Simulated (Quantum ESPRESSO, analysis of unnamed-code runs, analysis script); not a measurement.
# Where Ti_Al puts its levels in Al2O3 (R-3c) (Quantum ESPRESSO)

At which Fermi levels does Ti_Al in Al2O3 (R-3c) change its charge? Model: a cell of 80 host atoms with 1 Al taken out and 1 Ti put in.

Program: Quantum ESPRESSO 7.5. Level of theory: Quantum ESPRESSO plane-wave DFT, PBEsol, GBRV 1.5 PBEsol potentials. Results are calculated unless marked as measured.

### Step 1. Starting point

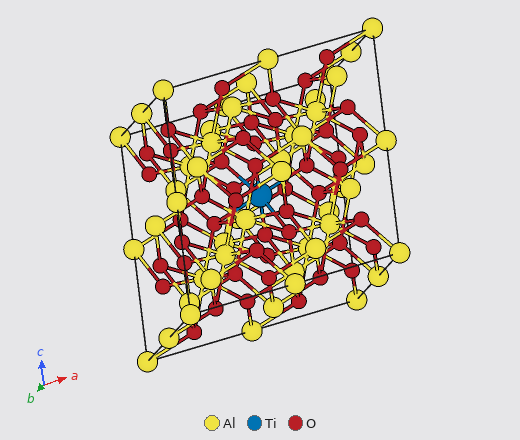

The starting structure, seen slightly off an axis (aluminium yellow, titanium blue, oxygen red). Bonds to atoms that aren't drawn are left out. Some periodic images of atoms are drawn too.

The cell holds 80 atoms: 31 Al, 1 Ti and 48 O. Cell: a = 10.292 Å, b = 10.292 Å, c = 10.292 Å, α = 55.4°, β = 55.4°, γ = 55.4°. It derives from Al2O3 (space group R-3c). Nearest the centre at fractional (0.426, 0.426, 0.426): Ti2 at 0.00 Å, O49 at 1.86 Å, O20 at 1.86 Å, O26 at 1.86 Å, O25 at 1.98 Å, O18 at 1.98 Å, O47 at 1.98 Å, Al1 at 2.66 Å.

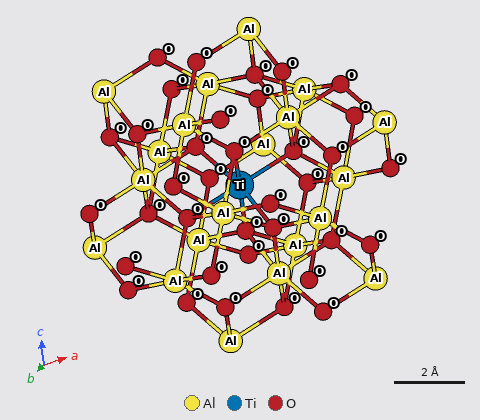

The atoms within 5 Å of the centre.

Structure file:

```
CELL_PARAMETERS angstrom
4.77998 2.75972 8.68628
-4.77998 2.75972 8.68628
0.00000 -5.51945 8.68628
ATOMIC_POSITIONS crystal
Al 0.32395 0.32395 0.32395
Ti 0.42605 0.42605 0.42605
Al 0.07395 0.07395 0.07395
Al 0.17605 0.17605 0.17605
O 0.22208 0.02792 0.37500
O 0.47208 0.12500 0.27792
O 0.02792 0.37500 0.22208
O 0.37500 0.22208 0.02792
O 0.12500 0.27792 0.47208
O 0.27792 0.47208 0.12500
Al 0.32395 0.32395 0.82395
Al 0.42605 0.42605 0.92605
Al 0.07395 0.07395 0.57395
Al 0.17605 0.17605 0.67605
O 0.22208 0.02792 0.87500
O 0.47208 0.12500 0.77792
O 0.02792 0.37500 0.72208
O 0.37500 0.22208 0.52792
O 0.12500 0.27792 0.97208
O 0.27792 0.47208 0.62500
Al 0.32395 0.82395 0.32395
Al 0.42605 0.92605 0.42605
Al 0.07395 0.57395 0.07395
Al 0.17605 0.67605 0.17605
O 0.22208 0.52792 0.37500
O 0.47208 0.62500 0.27792
O 0.02792 0.87500 0.22208
O 0.37500 0.72208 0.02792
O 0.12500 0.77792 0.47208
O 0.27792 0.97208 0.12500
Al 0.32395 0.82395 0.82395
Al 0.42605 0.92605 0.92605
Al 0.07395 0.57395 0.57395
Al 0.17605 0.67605 0.67605
O 0.22208 0.52792 0.87500
O 0.47208 0.62500 0.77792
O 0.02792 0.87500 0.72208
O 0.37500 0.72208 0.52792
O 0.12500 0.77792 0.97208
O 0.27792 0.97208 0.62500
Al 0.82395 0.32395 0.32395
Al 0.92605 0.42605 0.42605
Al 0.57395 0.07395 0.07395
Al 0.67605 0.17605 0.17605
O 0.72208 0.02792 0.37500
O 0.97208 0.12500 0.27792
O 0.52792 0.37500 0.22208
O 0.87500 0.22208 0.02792
O 0.62500 0.27792 0.47208
O 0.77792 0.47208 0.12500
Al 0.82395 0.32395 0.82395
Al 0.92605 0.42605 0.92605
Al 0.57395 0.07395 0.57395
Al 0.67605 0.17605 0.67605
O 0.72208 0.02792 0.87500
O 0.97208 0.12500 0.77792
O 0.52792 0.37500 0.72208
O 0.87500 0.22208 0.52792
O 0.62500 0.27792 0.97208
O 0.77792 0.47208 0.62500
Al 0.82395 0.82395 0.32395
Al 0.92605 0.92605 0.42605
Al 0.57395 0.57395 0.07395
Al 0.67605 0.67605 0.17605
O 0.72208 0.52792 0.37500
O 0.97208 0.62500 0.27792
O 0.52792 0.87500 0.22208
O 0.87500 0.72208 0.02792
O 0.62500 0.77792 0.47208
O 0.77792 0.97208 0.12500
Al 0.82395 0.82395 0.82395
Al 0.92605 0.92605 0.92605
Al 0.57395 0.57395 0.57395
Al 0.67605 0.67605 0.67605
O 0.72208 0.52792 0.87500
O 0.97208 0.62500 0.77792
O 0.52792 0.87500 0.72208
O 0.87500 0.72208 0.52792
O 0.62500 0.77792 0.97208
O 0.77792 0.97208 0.62500
```

Screening for the image-charge correction: ε∞ = (3.30, 3.30, 3.26) along x, y and z, ε0 = (9.71, 9.71, 11.85) along x, y and z, from a response run on this crystal (DFPT, PBEsol, ph.x of Quantum ESPRESSO) at that run's own cell.

The cell's shortest repeat is 9.6 Å.

### Step 2. Quantum ESPRESSO: the charge states

Each charge needs its own total energy at its own relaxed structure. These runs start from structures relaxed at a lower cutoff in the same cell. A uniform background keeps charged cells neutral.

Method: Quantum ESPRESSO plane-wave DFT, PBEsol, GBRV 1.5 PBEsol potentials. One state in full; the table below says how the others differ.

pw.in reads:

```
&CONTROL
  calculation = 'relax'
  prefix = 'pwscf'
  outdir = './tmp'
  pseudo_dir = './pseudo'
  tprnfor = .true.
  disk_io = 'low'
  nstep = 70
  forc_conv_thr = 0.00097
  etot_conv_thr = 0.0001
/
&SYSTEM
  ibrav = 0
  nat = 80
  ntyp = 3
  ecutwfc = 40
  ecutrho = 324
  nbnd = 200
  occupations = 'fixed'
  tot_charge = 1
  nosym = .true.
/
&ELECTRONS
  conv_thr = 8d-08
  electron_maxstep = 100
  mixing_beta = 0.5
/
&IONS
  ion_dynamics = 'bfgs'
/
ATOMIC_SPECIES
Al    26.9815 al_pbesol_v1.uspp.F.UPF
Ti    47.8670 ti_pbesol_v1.4.uspp.F.UPF
O     15.9990 o_pbesol_v1.2.uspp.F.UPF
CELL_PARAMETERS angstrom
   4.7799813494    2.7597235716    8.6862846280
  -4.7799813494    2.7597235716    8.6862846280
   0.0000000000   -5.5194471434    8.6862846280
ATOMIC_POSITIONS crystal
Al     0.3223953849    0.3226861451    0.3218564496
Ti     0.4275133664    0.4283117931    0.4273942565
[... 13 atom lines left out ...]
O      0.4730247161    0.1255375081    0.7763504021
[... 1 atom line left out ...]
O      0.3766658905    0.2184567385    0.5272341859
[... 1 atom line left out ...]
O      0.2762183174    0.4707507171    0.6286480298
[... 4 atom lines left out ...]
O      0.2177268801    0.5280369682    0.3763135903
O      0.4700474389    0.6295633380    0.2753896070
[... 6 atom lines left out ...]
Al     0.0667664121    0.5775653621    0.5748953095
[... 13 atom lines left out ...]
O      0.5275374273    0.3770741045    0.2175658080
[... 1 atom line left out ...]
O      0.6287287050    0.2768167338    0.4701452741
[... 3 atom lines left out ...]
Al     0.5755779744    0.0675888689    0.5767072240
[... 9 atom lines left out ...]
Al     0.5769019400    0.5759019363    0.0663754570
[... 16 atom lines left out ...]
O      0.7774510342    0.9729429567    0.6246698782
K_POINTS crystal
1
0.25 0.25 0.25 1.0
```

pp_potential.in reads:

```
&INPUTPP
  prefix = 'pwscf'
  outdir = './tmp'
  filplot = 'potential.dat'
  plot_num = 11
/
&PLOT
  nfile = 1
  filepp(1) = 'potential.dat'
  iflag = 3
  output_format = 6
  fileout = 'potential.cube'
/
```

Command:

```console
OMP_NUM_THREADS=1 mpirun -n 4 pw.x -in pw.in > pw.out
OMP_NUM_THREADS=1 mpirun -n 4 pp.x -in pp_potential.in > pp_potential.out
```

Log:

```text
[shortened: banners, details of potentials and solvers, and blank lines are left out]
     one sub-group per band group will be used
     scalapack distributed-memory algorithm (size of sub-group:  2*  2 procs)
     bravais-lattice index     =            0
     lattice parameter (alat)  =      19.4482  a.u.
     unit-cell volume          =    4639.5269 (a.u.)^3
     number of atoms/cell      =           80
     number of atomic types    =            3
     number of electrons       =       392.00
     number of Kohn-Sham states=          200
     kinetic-energy cutoff     =      40.0000  Ry
     charge density cutoff     =     324.0000  Ry
     scf convergence threshold =      8.0E-08
     mixing beta               =       0.5000
     number of iterations used =            8  plain     mixing
     energy convergence thresh.=      1.0E-04
     force convergence thresh. =      9.7E-04
     Exchange-correlation= SLA  PW   PSX  PSC
                           (   1   4  10   8   0   0   0)
     nstep                     =           70
     crystal axes: (cart. coord. in units of alat)
               a(1) = (   0.464457   0.268155   0.844022 )
               a(2) = (  -0.464457   0.268155   0.844022 )
               a(3) = (   0.000000  -0.536309   0.844022 )
     PseudoPot. # 1 for Al read from file:
     al_pbesol_v1.uspp.F.UPF
     Pseudo is Ultrasoft + core correction, Zval =  3.0
[...]
PseudoPot. # 2 for Ti read from file:
     ti_pbesol_v1.4.uspp.F.UPF
     Pseudo is Ultrasoft + core correction, Zval = 12.0
[...]
PseudoPot. # 3 for O  read from file:
     o_pbesol_v1.2.uspp.F.UPF
     Pseudo is Ultrasoft + core correction, Zval =  6.0
[...]
k = 0.0000 0.0000 0.2962 ( 19818 PWs)   bands (ev):
   -48.4614 -24.9320 -24.9309 -24.8682 -11.4029 -10.8785 -10.4443 -10.4110
[...]
highest occupied, lowest unoccupied level (ev):     7.5929   11.0500
!    total energy              =   -1884.46370433 Ry
     estimated scf accuracy    <       0.00000003 Ry
[...]
convergence has been achieved in  11 iterations
     Forces acting on atoms (cartesian axes, Ry/au):
     atom    1 type  1   force =    -0.00042775   -0.00022004   -0.00030010
[...]
Total force =     0.010046     Total SCF correction =     0.000404
[...]
number of scf cycles    =   1
     number of bfgs steps    =   0
     energy             new  =   -1884.4637043269 Ry
     new trust radius        =       0.0023765698 bohr
[...]
ATOMIC_POSITIONS (crystal)
Al               0.3223585814        0.3226966963        0.3218644197
[...]
Self-consistent Calculation
[...]
k = 0.0000 0.0000 0.2962 ( 19818 PWs)   bands (ev):
   -48.4526 -24.9244 -24.9238 -24.8608 -11.4019 -10.8773 -10.4426 -10.4095
[...]
highest occupied, lowest unoccupied level (ev):     7.5925   11.0589
!    total energy              =   -1884.46383354 Ry
[...]
convergence has been achieved in   7 iterations
     Forces acting on atoms (cartesian axes, Ry/au):
     atom    1 type  1   force =    -0.00013681   -0.00005128   -0.00020790
[...]
Total force =     0.003359     Total SCF correction =     0.000036
[...]
bfgs converged in   3 scf cycles and   2 bfgs steps
[...]
End of BFGS Geometry Optimization
     Final energy             =   -1884.4638335376 Ry
[...]
ATOMIC_POSITIONS (crystal)
Al               0.3223152503        0.3227095636        0.3218781382
[...]
JOB DONE.
```

It took 3.1 min on 4 MPI ranks of Arm Neoverse V2, shared host; peak memory 2.4 GiB; 12 min of CPU time.

The runs, on 4 MPI ranks of Arm Neoverse V2, shared host:

```csv
charge,moment held (μB),k-points,occupations,outcome,force calls,largest force component (eV/Å),time
+1,no spin,"one point at (¼, ¼, ¼)",fixed,converged,3,0.021,3.1 min
0,1,"one point at (¼, ¼, ¼)",fixed,converged,3,0.019,16 min
```

### Step 3. Corrections and levels

A charged cell interacts with its periodic copies and the background. The energy of a point charge, screened by the host's static dielectric constant, removes the leading part. The potential at far atoms (Gaussian weight of 0.7 Å), less the host's and less the model's, gives a shift, which enters times the charge.

The host is the defect-free supercell at the same k-points; band edges come from the unit cell, dense mesh. Chemical potentials: Al (fcc), O (O2 molecule) and Ti (hcp), in the same program.

Quantum ESPRESSO, by state, in eV:

```
charge  moment (μB)  energy over the host, electrons at the valence top  point-charge term  shift at far sites  its spread  correction
    +1            0                                            -1532.89              0.227               0.119       0.054       0.346
     0            1                                            -1528.87              0.000               0.129       0.026       0.000
```

Potentials at atomic sites for charge +1, some of the atoms:

```
atom  distance from the model charge, at the starting site (Å)  potential less the host's (eV)  point-charge model (eV)
 O49                                                     1.884                          -0.531                   -0.287
 O25                                                     2.009                          -0.056                   -0.260
 O16                                                     3.224                           0.204                   -0.012
Al21                                                     3.281                           0.090                   -0.013
Al44                                                     3.529                           0.211                    0.011
 O45                                                     3.563                           0.218                    0.016
  O9                                                     3.879                           0.147                    0.021
 O58                                                     4.334                           0.193                    0.054
 O30                                                     4.403                           0.176                    0.059
 O78                                                     4.468                           0.082                    0.060
Al62                                                     4.773                           0.225                    0.057
  O5                                                     5.089                           0.105                    0.070
 O37                                                     5.274                           0.125                    0.091
 O56                                                     5.384                           0.191                    0.092
Al51                                                     5.472                           0.260                    0.079
Al71                                                     5.766                           0.197                    0.088
```

Levels between the charges obtained, the lowest state of each, in eV from the valence top:

```csv
level,corrected,uncorrected
(+1/0),3.675,4.021
```

Limit set by the element alone; other compounds of these elements are not counted. Chemical potentials from the elements' reference states: Al 0.00 eV, O -5.17 eV, Ti 0.00 eV. Formation energies (Al-rich), with the Fermi level at the valence top and at the conduction bottom (gap 5.99 eV):

| charge | at valence top (eV) | at conduction bottom (eV) | correction included (eV) |
| --- | --- | --- | --- |
| +1 | -2.17 | 3.82 | 0.35 |
| 0 | 1.51 | 1.51 | 0.00 |

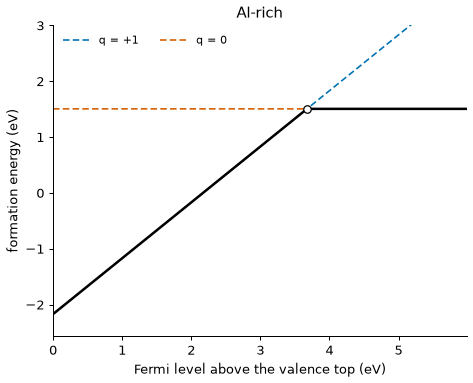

Formation energy against Fermi level; the thick line follows the lowest charge state and circles mark the transition levels.

Limit set by the element alone; other compounds of these elements are not counted. Chemical potentials from the elements' reference states: O 0.00 eV, Al -7.75 eV, Ti 0.00 eV. Formation energy by charge state (O-rich; gap 5.99 eV):

```
charge  at valence top (eV)  at conduction bottom (eV)  correction included (eV)
    +1                -9.92                      -3.93                      0.35
     0                -6.25                      -6.25                      0.00
```

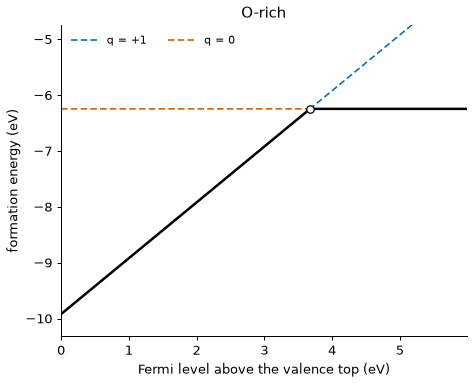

Formation energy against Fermi level; the thick line follows the lowest charge state and circles mark the transition levels.

### Step 4. Results

```yaml
gap_of_the_host: 5.99 eV
level_plus_1_over_0: 3.67 eV above the valence top
formation_energy_at_charge_plus_1_fermi_level_at_the_valence_top_the_exchanged_atoms_from_their_elements: -2.17 eV
formation_energy_at_charge_0_fermi_level_at_the_valence_top_the_exchanged_atoms_from_their_elements: 1.51 eV
```

With Quantum ESPRESSO, Ti_Al has (+1/0) at 3.67 eV above the valence top, in a gap of 5.99 eV (charges 0 to +1 were run). The largest correction, 0.346 eV at charge +1, is 0.227 eV from the point charge and 0.119 eV from the shift. At charge 0, the lowest that was run, an empty one-electron level stands about 4.4 eV above the valence top, so further levels may lie in the gap at charges that weren't run. Under Al-rich conditions the lowest formation energy of the charges run is negative for Fermi levels from 0.00 to 2.17 eV. Under O-rich conditions the lowest formation energy of the charges run is negative for Fermi levels from 0.00 to 5.99 eV. The foreign element is taken from its own standard phase; compounds that it forms with the host's elements would lower its chemical potential, for oxides and fluorides by several eV, and raise these energies as much, so the negative values may come from the reference alone. Where the chemical potentials rest on the O2 molecule, as in the limit rich in that element, it is taken at 0 K, with no correction of the binding and no zero-point energy. What this leaves open: one k-point off the zone centre stands for the whole zone; PBEsol makes the gap too small and tends to spread out bound carriers.

[Logs are printed without paths, hosts, clocks, repeated set-up lines and the standing remarks that a program may print on its own settings, such as how far it seeks lower states.]

[Hosts, paths, dates, database ids (printed as entryN), source tags and the programs' standing remarks are cut or masked in the printed files.]

[Where a table of states has a column of steps, it counts the stored structures, which are thinned; the runs took as many ionic steps or more.]

[For some hosts the program warned that the k-mesh of the response run may be too coarse for force constants and the static dielectric constant; such warnings are not shown here.]
